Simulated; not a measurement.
# The crystal structure of Hg₃S₂F₂

Hg₃S₂F₂, cubic, space group I2₁3 (No. 199), a = 8.138 Å. Cell and atoms were relaxed with PBEsol.

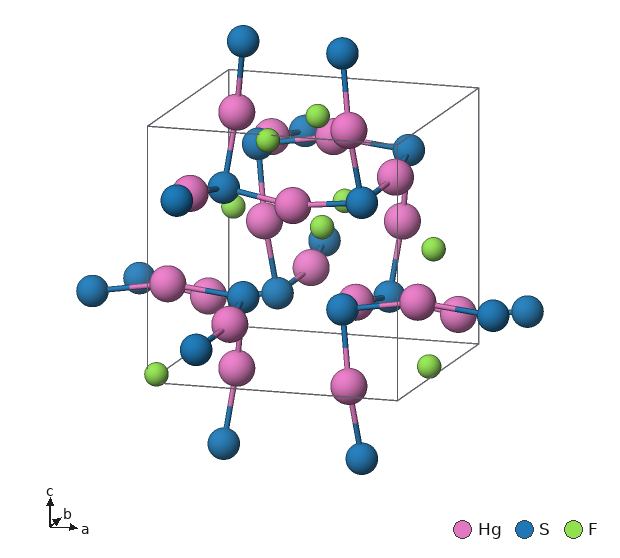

The frame is the conventional cell. Atoms beyond the cell are drawn where they complete the neighbours of those inside.

## Questions

1. How many S atoms surround each Hg, and how far away?
2. And seen from S: to which atoms is it bound?

## Answers

1. Two S, 2.39 Å away.
2. To three Hg.

The run says nothing on whether this crystal structure is the stable one.

Measured cost: 47 s on 4 threads of Arm Neoverse V2, shared host (cell relaxation, PBEsol, Hg3S2F2, 14 atoms, k-mesh 5×5×5, cutoff 420 eV).
